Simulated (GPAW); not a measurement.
# The P K edge of InP

InP, cubic, space group F4̄3m (No. 216), a = 5.861 Å. The absorbing P atom has four In at 2.54 Å as nearest neighbours. The P K edge was computed with PBE in GPAW, from dipole transitions into the empty bands. One of the 8 atoms of the repeated cell carries a full core hole. Each line is drawn as a Gaussian of 0.9 eV full width that widens to 3.5 eV at 25 eV.

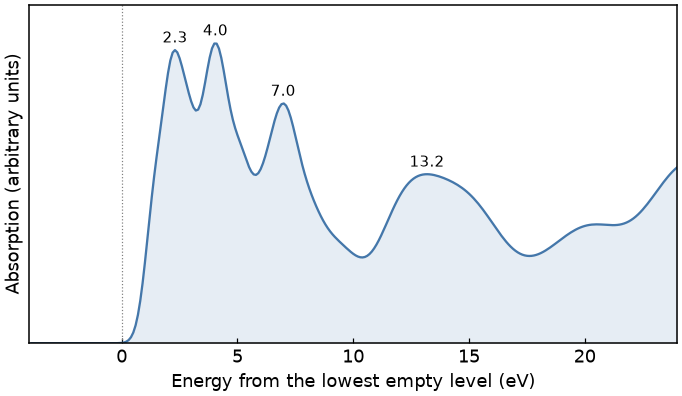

A K edge shows transitions from the 1s level into empty p states on the absorbing atom. The highest maxima, equal to within 3 %, lie 2.3 and 4.0 eV above the lowest empty level; further maxima stand at 7.0 eV and 13.2 eV (80 % and 56 % of its height). It climbs through half its greatest height at 1.3 eV. Only 5.9 Å part a hole from its images, so a larger cell could change the shape somewhat.

Run times and hardware (GPAW, PBE, InP, cutoff 430 eV), all on 4 MPI ranks of Arm Neoverse V1, shared host:

| run | atoms | k-mesh | spectrum's k-mesh | empty bands | core hole | wall time |
| --- | --- | --- | --- | --- | --- | --- |
| SCF | 2 | 7×7×7 | – | – | – | 4.2 s |
| core-level spectrum | 8 | 3×3×3 | 4×4×4 | 123 | FCH | 62 s |
